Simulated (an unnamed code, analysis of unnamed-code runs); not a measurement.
# O_C-V_Si (Si site 1) basal (0) in a 96-atom cell of SiC (P6_3mc)

Wanted: the geometry of O_C-V_Si (Si site 1) basal at charge 0 in SiC (P6_3mc), and the states that it brings. We take a cell of 96 host atoms with 1 site emptied and 1 O put on a site of the host.

Program: the unnamed code. Level of theory: plane-wave PAW DFT, PBE; relaxation and single points of a defect supercell. Results are calculated unless marked as measured.

## 1. Starting point

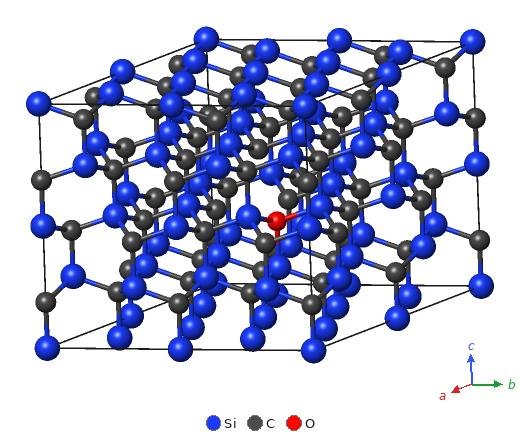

The starting structure, seen slightly off an axis (silicon blue, carbon dark grey, oxygen red). Some periodic images of atoms are drawn too.

The cell holds 95 atoms: 47 Si, 47 C and 1 O. Cell: a = 10.718 Å, b = 10.718 Å, c = 10.129 Å, α = 90.0°, β = 90.0°, γ = 120.0°. It derives from SiC (space group P6_3mc). Nearest the centre at fractional (0.500, 0.500, 0.500): C67 at 1.89 Å, C45 at 1.89 Å, O91 at 1.89 Å, C87 at 1.90 Å, Si50 at 3.09 Å, Si27 at 3.09 Å, Si73 at 3.09 Å, Si74 at 3.09 Å.

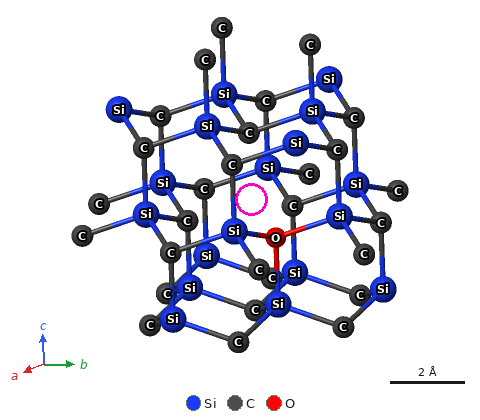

The atoms within 5 Å of the centre. A ring marks the centre wherever it is empty.

Screening for the image-charge correction: ε∞ = (7.02, 7.02, 7.32), ε0 = (10.34, 10.34, 11.03), from a response run on this crystal (DFPT, PBE) at that run's own cell.

The cell's shortest repeat is 10.1 Å.

The run is spin-polarised, with the moment locked to 2 μB.

## 2. Relaxation, PBE

Random displacements of about 0.05 Å break the site symmetry at the start, so that the relaxation can reach a distorted minimum if there is one. Forces are taken at the zone centre alone. The moment is locked at 2 μB to get this spin state; other moments, where tried, are runs of their own.

The input, q0_M2.relax_smeared/input.yaml:

```yaml
crystal:
  lattice:
    - [9.28241338, 5.35920398, 0.0]
    - [-9.28241348, 5.35920381, 0.0]
    - [0.0, 0.0, 10.12919782]
  atoms:
    - { symbol: Si, position: [0.0, 0.0, 0.49984857] }
    - { symbol: Si, position: [0.16666667, 0.33333333, 0.49984857] }
    - { symbol: Si, position: [0.33333333, 0.16666667, 0.49984857] }
[... 1 atom line left out ...]
    - { symbol: Si, position: [0.16666667, 0.16666667, 0.24990381] }
[... 3 atom lines left out ...]
    - { symbol: Si, position: [0.33333333, 0.33333333, 0.74990381] }
[... 4 atom lines left out ...]
    - { symbol: C, position: [0.16666667, 0.33333333, 0.18730338] }
    - { symbol: C, position: [0.33333333, 0.16666667, 0.18730338] }
[... 1 atom line left out ...]
    - { symbol: C, position: [0.16666667, 0.33333333, 0.68730338] }
    - { symbol: C, position: [0.33333333, 0.16666667, 0.68730338] }
    - { symbol: C, position: [0.0, 0.33333333, 0.43794423] }
    - { symbol: C, position: [0.16666667, 0.16666667, 0.43794423] }
    - { symbol: C, position: [0.33333333, 0.0, 0.43794423] }
[... 5 atom lines left out ...]
    - { symbol: Si, position: [0.33333333, 0.66666667, 0.49984857] }
[... 2 atom lines left out ...]
    - { symbol: Si, position: [0.33333333, 0.5, 0.24990381] }
[... 1 atom line left out ...]
    - { symbol: Si, position: [0.16666667, 0.5, 0.74990381] }
[... 6 atom lines left out ...]
    - { symbol: C, position: [0.33333333, 0.66666667, 0.18730338] }
[... 2 atom lines left out ...]
    - { symbol: C, position: [0.33333333, 0.66666667, 0.68730338] }
    - { symbol: C, position: [0.0, 0.83333333, 0.43794423] }
    - { symbol: C, position: [0.16666667, 0.66666667, 0.43794423] }
    - { symbol: C, position: [0.33333333, 0.5, 0.43794423] }
[... 4 atom lines left out ...]
    - { symbol: Si, position: [0.66666667, 0.33333333, 0.49984857] }
[... 1 atom line left out ...]
    - { symbol: Si, position: [0.5, 0.33333333, 0.24990381] }
[... 2 atom lines left out ...]
    - { symbol: Si, position: [0.5, 0.16666667, 0.74990381] }
[... 6 atom lines left out ...]
    - { symbol: C, position: [0.66666667, 0.33333333, 0.18730338] }
[... 2 atom lines left out ...]
    - { symbol: C, position: [0.66666667, 0.33333333, 0.68730338] }
[... 1 atom line left out ...]
    - { symbol: C, position: [0.5, 0.33333333, 0.43794423] }
    - { symbol: C, position: [0.66666667, 0.16666667, 0.43794423] }
    - { symbol: C, position: [0.83333333, 0.0, 0.43794423] }
[... 3 atom lines left out ...]
    - { symbol: Si, position: [0.66666667, 0.83333333, 0.49984857] }
    - { symbol: Si, position: [0.83333333, 0.66666667, 0.49984857] }
    - { symbol: Si, position: [0.5, 0.83333333, 0.24990381] }
    - { symbol: Si, position: [0.66666667, 0.66666667, 0.24990381] }
    - { symbol: Si, position: [0.83333333, 0.5, 0.24990381] }
    - { symbol: Si, position: [0.5, 0.66666667, 0.74990381] }
    - { symbol: Si, position: [0.66666667, 0.5, 0.74990381] }
    - { symbol: Si, position: [0.83333333, 0.83333333, 0.74990381] }
[... 3 atom lines left out ...]
    - { symbol: C, position: [0.5, 0.5, 0.18730338] }
    - { symbol: C, position: [0.66666667, 0.83333333, 0.18730338] }
    - { symbol: C, position: [0.83333333, 0.66666667, 0.18730338] }
    - { symbol: C, position: [0.5, 0.5, 0.68730338] }
    - { symbol: C, position: [0.66666667, 0.83333333, 0.68730338] }
    - { symbol: C, position: [0.83333333, 0.66666667, 0.68730338] }
    - { symbol: C, position: [0.5, 0.83333333, 0.43794423] }
    - { symbol: O, position: [0.66666667, 0.66666667, 0.43794423] }
    - { symbol: C, position: [0.83333333, 0.5, 0.43794423] }
[... 1 atom line left out ...]
    - { symbol: C, position: [0.66666667, 0.5, 0.93794423] }
    - { symbol: C, position: [0.83333333, 0.83333333, 0.93794423] }
  host:
    repeats: [2, 2, 1]
    atoms:
      - { symbol: Si, position: [0.0, 0.0, 0.49984857] }
      - { symbol: Si, position: [0.33333333, 0.66666667, 0.49984857] }
      # ... 22 more atoms of the perfect host
basis:
  ecutwfc: 420
  xc_grid: 2
hamiltonian:
  xc: pbe
kpoints:
  mp_grid: { grid: [1, 1, 1] }
magnetization:
  spin_polarized: true
  initial_magnetization: 2
  spin_locking: { lock_magnetization: hard }
scf:
  occupations: { method: fermi_dirac, width: 0.01 }
  max_iter: 80
output:
  forces: true
  charged_corrections:
    epsilon: [7.02, 7.02, 7.32]
    static_epsilon: [10.34, 10.34, 11.03]
    defect_position: [0.5, 0.5, 0.49984]
relax:
  f_tol: 0.01
  max_steps: 80
  random_displacement: { amplitude: 0.05, seed: 681 }
checkpoint:
  write: "../q0_M2.relax_smeared.run"
  compress: false
  write_wavefunctions: true
  write_every: 100000
```

Run with:

```bash
$ dft run input.yaml --threads 4 --pin off --max-ram 14131MiB --backend cpu --events-out ev --progress --plain --runs-dir out
```

Numbers of over 12 decimals in the logs are rounded to 6 here.

The program printed:

```text
[... repeated set-up lines and file paths are left out, and long positions are rounded to six places ...]
Engine: dft, aarch64-unknown-linux-gnu
Pseudopotentials: kind: paw
Pseudopotential: Si, paw, valence charge 4, recommended cutoff 420 eV (normal), Si.paw
Pseudopotential: C, paw, valence charge 4, recommended cutoff 420 eV (normal), C.paw
Pseudopotential: O, paw, valence charge 6, recommended cutoff 420 eV (normal), O.paw
Functional definition: PBE
  parameter kappa = 0.804
  parameter beta = 0.066725
  exchange = pbe_x(kappa = kappa, mu = beta*pi^2/3)
  correlation = pbe_c(beta = beta)
Crystal: 95 atoms, lattice volume = 1007.781 Å³
Basis set: ecut = 420 eV, 19671 PW (Γ), exchange–correlation on 144×144×144 points (8 copies of the dense FFT grid, shifted against one another)
Bands: 287, of which v1, the nominal top of the filled ones, is band 191 counted from 1 (190 counted from 0)
Symmetry: 1 space group operations
k-points: 1
Non-local potential: Si, projectors of the file, l = 0: 2, l = 1: 2, l = 2: 2
Non-local potential: C, projectors of the file, l = 0: 2, l = 1: 2, l = 2: 1
Non-local potential: O, projectors of the file, l = 0: 2, l = 1: 2, l = 2: 1
PAW form: soft (Blöchl's): semilocal exchange-correlation on the pseudo side does not see the compensation charge
PAW one-centre angular grid: Si, 110 points (default); XC on 64 Gauss nodes
PAW one-centre angular grid: C, 110 points (default); XC on 64 Gauss nodes
PAW one-centre angular grid: O, 110 points (default); XC on 64 Gauss nodes
Initial density: superposition of atomic densities (chi_scale 0.1, normalization cell, long waves kept (reshape's long-wave potential 0.51 eV rms))
Starting moments: Σ|m| = 2 μB on 95 of 95 sites
Initial wavefunctions: pseudopotential atomic-orbital guess
Functional: x = pbe(κ = 0.804, μ = 0.219515), c = pbe(β = 0.066725)
SCF iter   1: F=—  HF=-42346.944848 eV  |F-HF|=—  |Δ(HF+E_count)|=         —  Δρ=8.11e-2 (↑7.69e-2 ↓8.11e-2)  dr2=3.47e2  dr2_m=7.13e-1  M=2.000 μB ∫|m|=2.019 μB  β_m=0.30  ethr=3.10e-3  ⟨swp⟩=7.0  Hψ=2623  notcnv=0  defer=94
preconditioner: auto → Resta (q_TF=auto, 2.321 Å⁻¹)  ε∞=4.3  [insulator: Δε(μ)=0.052 eV  Ē_g=12.619 eV  σ=0.010 eV  W_gap=0.86  n_scr=210 (ndim 8)  ℏωp=22.9 eV  f_vac=0.000  D(μ)=13.06/eV (n_scr^D=70)  ε∞_Penn≈4.3]
spin=Collinear: Resta preconditioning applied to the charge; magnetization (m = ρ↑ − ρ↓) channel mixes plain (no charge-response kernel on spin).
SCF iter   2: F=—  HF=-42279.930993 eV  |F-HF|=—  |Δ(HF+E_count)|=    6.70e1  Δρ=4.28e-2 (↑4.18e-2 ↓4.28e-2)  dr2=8.91e1  dr2_m=3.91e-1  M=2.000 μB ∫|m|=2.035 μB  β_m=0.43  ethr=3.10e-3  ⟨swp⟩=4.0  Hψ=1338  notcnv=0  defer=178
SCF iter   3: F=—  HF=-42257.235056 eV  |F-HF|=—  |Δ(HF+E_count)|=    2.27e1  Δρ=1.77e-2 (↑1.77e-2 ↓1.73e-2)  dr2=1.17e1  dr2_m=5.80e-2  M=2.000 μB ∫|m|=2.081 μB  β_m=0.43  ethr=3.10e-3  ⟨swp⟩=3.0  Hψ=1101  notcnv=0  defer=178
SCF iter   4: F=—  HF=-42255.132670 eV  |F-HF|=—  |Δ(HF+E_count)|=    2.10e0  Δρ=8.65e-3 (↑8.65e-3 ↓8.58e-3)  dr2=2.25e0  dr2_m=1.36e-2  M=2.000 μB ∫|m|=2.136 μB  β_m=0.68  ethr=3.08e-3  ⟨swp⟩=3.0  Hψ=930  notcnv=0  defer=178
SCF iter   5: F=—  HF=-42254.906172 eV  |F-HF|=—  |Δ(HF+E_count)|=   2.26e-1  Δρ=2.14e-3 (↑1.74e-3 ↓2.14e-3)  dr2=2.12e-1  dr2_m=1.64e-3  M=2.000 μB ∫|m|=2.177 μB  β_m=0.66  ethr=5.89e-4  ⟨swp⟩=3.5  Hψ=895  notcnv=0  defer=178
SCF iter   6: F=—  HF=-42254.896632 eV  |F-HF|=—  |Δ(HF+E_count)|=   9.54e-3  Δρ=1.07e-3 (↑7.15e-4 ↓1.07e-3)  dr2=2.96e-2  dr2_m=1.02e-3  M=2.000 μB ∫|m|=2.183 μB  β_m=0.70  ethr=5.56e-5  ⟨swp⟩=2.5  Hψ=837  notcnv=0  defer=178
SCF iter   7: F=—  HF=-42254.898876 eV  |F-HF|=—  |Δ(HF+E_count)|=   2.24e-3  Δρ=4.34e-4 (↑2.34e-4 ↓4.34e-4)  dr2=3.89e-3  dr2_m=2.63e-4  M=2.000 μB ∫|m|=2.185 μB  β_m=0.85  ethr=7.74e-6  ⟨swp⟩=4.0  Hψ=804  notcnv=0  defer=178
SCF iter   8: F=—  HF=-42254.900363 eV  |F-HF|=—  |Δ(HF+E_count)|=   1.49e-3  Δρ=1.30e-4 (↑8.94e-5 ↓1.30e-4)  dr2=6.81e-4  dr2_m=2.46e-5  M=2.000 μB ∫|m|=2.188 μB  β_m=0.80  ethr=1.02e-6  ⟨swp⟩=2.0  Hψ=792  notcnv=0  defer=178
SCF iter   9: F=—  HF=-42254.901301 eV  |F-HF|=—  |Δ(HF+E_count)|=   9.37e-4  Δρ=4.62e-5 (↑3.62e-5 ↓4.62e-5)  dr2=8.99e-5  dr2_m=3.07e-6  M=2.000 μB ∫|m|=2.189 μB  β_m=0.74  ethr=1.78e-7  ⟨swp⟩=2.5  Hψ=822  notcnv=0  defer=178
SCF iter  10: F=—  HF=-42254.901303 eV  |F-HF|=—  |Δ(HF+E_count)|=   1.97e-6  Δρ=1.21e-5 (↑1.21e-5 ↓1.12e-5)  dr2=4.37e-6  dr2_m=2.12e-7  M=2.000 μB ∫|m|=2.189 μB  β_m=0.78  ethr=2.35e-8  ⟨swp⟩=2.0  Hψ=778  notcnv=0  defer=178
SCF iter  11: F=-42254.901304 eV  HF=-42254.901304 eV  |F-HF|=6.69e-8  |Δ(HF+E_count)|=   1.23e-6  Δρ=4.82e-6 (↑4.82e-6 ↓3.57e-6)  dr2=5.88e-7  dr2_m=2.01e-8  M=2.000 μB ∫|m|=2.189 μB  ethr=6.54e-10  ⟨swp⟩=4.0  Hψ=1357  notcnv=0
SCF 1 converged in 11 iterations: F = -42254.901304 eV  dr2 = 5.88e-7
  greatest PAW one-centre occupation: 0.865 electrons in one spin orbital (limit 2), on the O atom at site 90 (counted from 0), in its partial waves of l = 0
relax step   1: F+E_penalty+E_count = -42254.90130387 eV  Δ(F+E_penalty+E_count) = +0.000e0 eV  max|allowed force component| = 2.502e0 eV/Å  Δτ_max = 0.0000 Å  (11 SCF iters, dr2 threshold 2.50e-6 eV, accepted)
[... the SCF cycles and remarks between the steps are left out from here to the last step ...]
relax step   2: F+E_penalty+E_count = -42257.82032723 eV  Δ(F+E_penalty+E_count) = -2.919e0 eV  max|allowed force component| = 1.500e0 eV/Å  Δτ_max = 0.1980 Å  (6 SCF iters, dr2 threshold 1.00e-4 eV, accepted)
relax step   3: F+E_penalty+E_count = -42258.90253872 eV  Δ(F+E_penalty+E_count) = -1.082e0 eV  max|allowed force component| = 1.951e-1 eV/Å  Δτ_max = 0.1077 Å  (7 SCF iters, dr2 threshold 1.00e-4 eV, accepted)
relax step   4: F+E_penalty+E_count = -42258.90948801 eV  Δ(F+E_penalty+E_count) = -6.949e-3 eV  max|allowed force component| = 1.117e-1 eV/Å  Δτ_max = 0.0199 Å  (6 SCF iters, dr2 threshold 2.38e-6 eV, accepted)
relax step   5: F+E_penalty+E_count = -42258.91204126 eV  Δ(F+E_penalty+E_count) = -2.553e-3 eV  max|allowed force component| = 1.922e-2 eV/Å  Δτ_max = 0.0070 Å  (5 SCF iters, dr2 threshold 7.79e-7 eV, accepted)
SCF iter   1: F=—  HF=-42258.911155 eV  |F-HF|=—  |Δ(HF+E_count)|=         —  Δρ=3.09e-5 (↑2.88e-5 ↓3.09e-5)  dr2=3.20e-5  dr2_m=9.27e-7  M=2.000 μB ∫|m|=2.182 μB  β_m=0.30  ethr=7.28e-8  ⟨swp⟩=4.0  Hψ=1326  notcnv=0  defer=178
SCF iter   2: F=—  HF=-42258.912082 eV  |F-HF|=—  |Δ(HF+E_count)|=   9.27e-4  Δρ=2.12e-5 (↑2.01e-5 ↓2.12e-5)  dr2=1.43e-5  dr2_m=4.75e-7  M=2.000 μB ∫|m|=2.182 μB  β_m=0.61  ethr=8.38e-9  ⟨swp⟩=1.5  Hψ=663  notcnv=0  defer=178
SCF iter   3: F=—  HF=-42258.912079 eV  |F-HF|=—  |Δ(HF+E_count)|=   2.99e-6  Δρ=3.52e-6 (↑3.17e-6 ↓3.52e-6)  dr2=3.57e-7  dr2_m=1.07e-8  M=2.000 μB ∫|m|=2.182 μB  β_m=0.63  ethr=3.73e-9  ⟨swp⟩=2.0  Hψ=778  notcnv=0  defer=178
iter 4 did not close the SCF: its close was put off for a magnetic moment that had not settled (scf_convergence_deferred on its scf_iter line)
SCF iter   4: F=-42258.912079 eV  HF=-42258.912079 eV  |F-HF|=1.14e-8  |Δ(HF+E_count)|=   1.65e-8  Δρ=1.54e-6 (↑1.23e-6 ↓1.54e-6)  dr2=6.84e-8  dr2_m=2.28e-9  M=2.000 μB ∫|m|=2.182 μB  β_m=0.71  ethr=2.62e-11  ⟨swp⟩=4.0  Hψ=1728  notcnv=0
SCF iter   5: F=-42258.912079 eV  HF=-42258.912079 eV  |F-HF|=5.09e-11  |Δ(HF+E_count)|=   9.95e-9  Δρ=4.21e-7 (↑3.79e-7 ↓4.21e-7)  dr2=6.55e-9  dr2_m=1.72e-10  M=2.000 μB ∫|m|=2.182 μB  ethr=1.79e-11  ⟨swp⟩=2.0  Hψ=1364  notcnv=0
SCF 6 converged in 5 iterations: F = -42258.912079 eV  dr2 = 6.55e-9
relax step   6: F+E_penalty+E_count = -42258.91207898 eV  Δ(F+E_penalty+E_count) = -3.773e-5 eV  max|allowed force component| = 3.436e-3 eV/Å  Δτ_max = 0.0013 Å  (5 SCF iters, accepted)
NSCF: frozen V_eff on 1 k-points
the band table was solved once a step of the walk had ended and its energy, with any forces and stress, was formed, with the checks that follow a solve (2814 applications of the Hamiltonian). They found nothing against the state; [...]
SCF converged after 5 iterations
Magnetization: 2.0000 μB (192.0000 up, 190.0000 down)
Absolute magnetization: 2.1850 μB (∫|ρ↑−ρ↓|, with the PAW one-centre terms)
Spin contamination: 0.0129 ħ² per cell (⟨S²⟩ above its minimum at these occupations)
Per-site moments (μB) at R_I (Å): [(0.000513557, 0.774463), (-0.00068248, 0.754505), (-0.000681961, 0.754505), [... 92 left out ...]
Free energy (F): -42258.912079 eV
Harris-Foulkes:  -42258.912079 eV  (|F-HF|=5.09e-11)
Internal energy: -42258.912079 eV  (E = F + TS)
E sigma→0 (E₀):  -42258.912079 eV
Fermi energy:    10.010068 (↑ 10.431682, ↓ 9.894909) eV
--- Per-component energies (eV) ---
  E_band       = 1210.342136
  E_kinetic    = 6514.803879
  E_local      = -5593.376871  (includes V_loc(G=0)·N_el)
  E_nonlocal   = 2475.126956
  E_hartree    = 1746.495738
  E_xc         = -5016.436408
  E_vxc        = -5213.519234  (∫ρ·V_xc dr)
  E_paw        = -28923.245669  (= ΣΔE_a)
  E_vpaw       = -465.686545  (= ΣTr[D̂ρ^β])
  E_aug_tail   = 0.003076  (compensation charges beyond the density's cutoff)
  E_ewald      = -13462.282779
  E_smearing   = -0.000000  (= −TS)
  E_closure    = -0.000000  (closes the sum)
  Σ components = -42258.912079   (vs F -42258.912079, Δ=0.00e0)
--- Forces (eV/Å), atoms counted from 1 ---
  atom   1  Si     0.00006783     0.00037412     0.00008593
  atom   2  Si    -0.00047066    -0.00038567     0.00130284
  atom   3  Si     0.00060920    -0.00060102     0.00144195
  [... 23 atoms left out ...]
  atom  27  Si     0.00000464     0.00029956     0.00138184
  [... 17 atoms left out ...]
  atom  45  C      0.00115359     0.00003847     0.00020936
  [... 4 atoms left out ...]
  atom  50  Si     0.00028172     0.00015601     0.00071445
  [... 16 atoms left out ...]
  atom  67  C      0.00002294     0.00005360    -0.00004756
  [... 5 atoms left out ...]
  atom  73  Si     0.00146243     0.00018161     0.00153129
  atom  74  Si    -0.00168899    -0.00042334     0.00145648
  [... 12 atoms left out ...]
  atom  87  C     -0.00000891     0.00043242     0.00053315
  [... 3 atoms left out ...]
  atom  91  O     -0.00014006     0.00073104    -0.00343662
  [... 4 atoms left out ...]
  max |Σ_I F_I| component: 6.10e-5 eV/Å
--- Band table (eV) ---
  k-point 0 ↑: bands = ["-11.4861", "-6.1533", "-5.0746", "-4.9958", [... 279 left out ...] "17.1417", "17.1927", "17.2256", "17.2342"]
  k-point 0 ↓: bands = ["-11.4845", "-6.1390", "-5.0670", "-4.9674", [... 279 left out ...] "17.1526", "17.1963", "17.2350", "17.2380"]
--- Relaxed structure (6 steps of the walk, 6 accepted, 0 SCFs on fresh bases) ---
  F+E_penalty+E_count = -42258.91207898 eV   max|allowed force component| = 3.436e-3 eV/Å
  atoms:
    - { symbol: Si, position: [0.001392, 0.001383, 0.500737] }
    - { symbol: Si, position: [0.167091, 0.333394, 0.500843] }
    - { symbol: Si, position: [0.333405, 0.167085, 0.500842] }
    [... 23 atoms left out ...]
    - { symbol: Si, position: [0.333132, 0.664643, 0.501088] }
    [... 17 atoms left out ...]
    - { symbol: C, position: [0.316505, 0.498996, 0.432953] }
    [... 4 atoms left out ...]
    - { symbol: Si, position: [0.664650, 0.333121, 0.501088] }
    [... 16 atoms left out ...]
    - { symbol: C, position: [0.499004, 0.316507, 0.432957] }
    [... 5 atoms left out ...]
    - { symbol: Si, position: [0.669186, 0.838620, 0.499359] }
    - { symbol: Si, position: [0.838639, 0.669180, 0.499358] }
    [... 12 atoms left out ...]
    - { symbol: C, position: [0.498354, 0.498343, 0.703481] }
    [... 3 atoms left out ...]
    - { symbol: O, position: [0.693677, 0.693665, 0.426637] }
    [... 4 atoms left out ...]
```

Elapsed: 98 s, on 4 threads of Arm Neoverse V1, shared host; peak memory 1.9 GiB.

Relaxation path:

```tsv
step	energy less that of the first step (eV)	largest force component (eV/Å)
1	0.0000	2.5021
2	-2.9190	1.5001
3	-4.0012	0.1951
4	-4.0082	0.1117
5	-4.0107	0.0192
6	-4.0108	0.0034
```

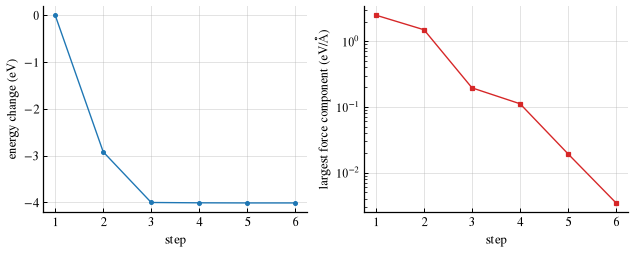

Energy and largest force along the relaxation.

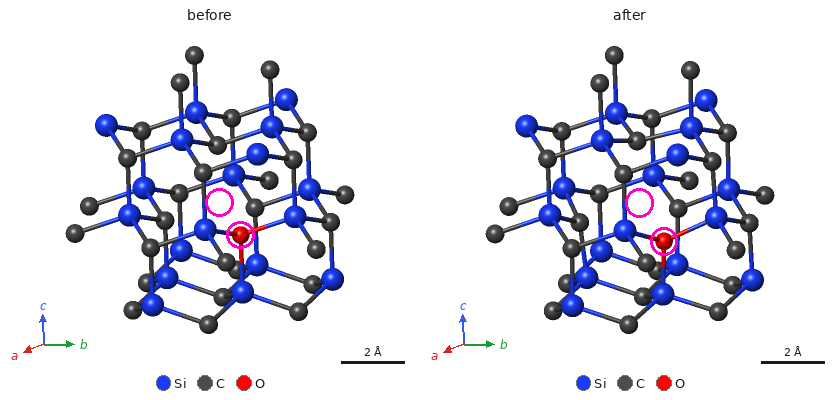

Before and after: the atoms that start within 5 Å of the centre. O91, which moves most, is ringed if it is among them. A ring with no atom in it marks the empty centre.

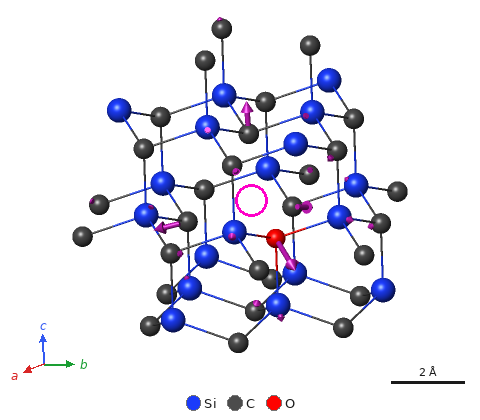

Displacements in the relaxation from the typed sites near the centre, exaggerated; the longest in the cell stands for 0.31 Å. A ring marks the centre wherever it is empty.

The atoms that moved most (Å, from the sites as typed, ahead of the random displacement):

```tsv
atom	dx	dy	dz	length
O91	0.000	0.289	-0.114	0.311
C45	-0.147	-0.096	-0.050	0.182
C67	0.147	-0.096	-0.050	0.182
C87	0.000	-0.018	0.165	0.166
C84	0.000	0.026	0.044	0.051
Si76	0.000	0.025	-0.044	0.050
Si74	0.026	0.042	-0.004	0.049
Si73	-0.026	0.042	-0.004	0.049
```

The largest force component ends at 0.0034 eV/Å, within the tolerance of 0.01 eV/Å. The energy fell by 4.01 eV, counted from the randomly displaced start.

Neighbours of the ideal centre at the end:

```tsv
atom	distance (Å)
C87	2.063
C45	2.075
C67	2.075
O91	2.204
Si78	3.075
Si79	3.075
Si27	3.077
Si50	3.077
Si30	3.084
Si52	3.084
Si2	3.090
Si3	3.090
Si9	3.096
C84	3.123
```

(Continued in part 2 of 2.)

[Logs are printed without paths, hosts, clocks, repeated set-up lines and the standing remarks that a program may print on its own settings, such as how far it seeks lower states.]

[Hosts, paths, dates, database ids (printed as entryN), source tags and the programs' standing remarks are cut or masked in the printed files.]

[A defect's name tells the site on which it was built; relaxed atoms can leave that site.]

[For some hosts the program warned that the k-mesh of the response run may be too coarse for force constants and the static dielectric constant; such warnings are not shown here.]
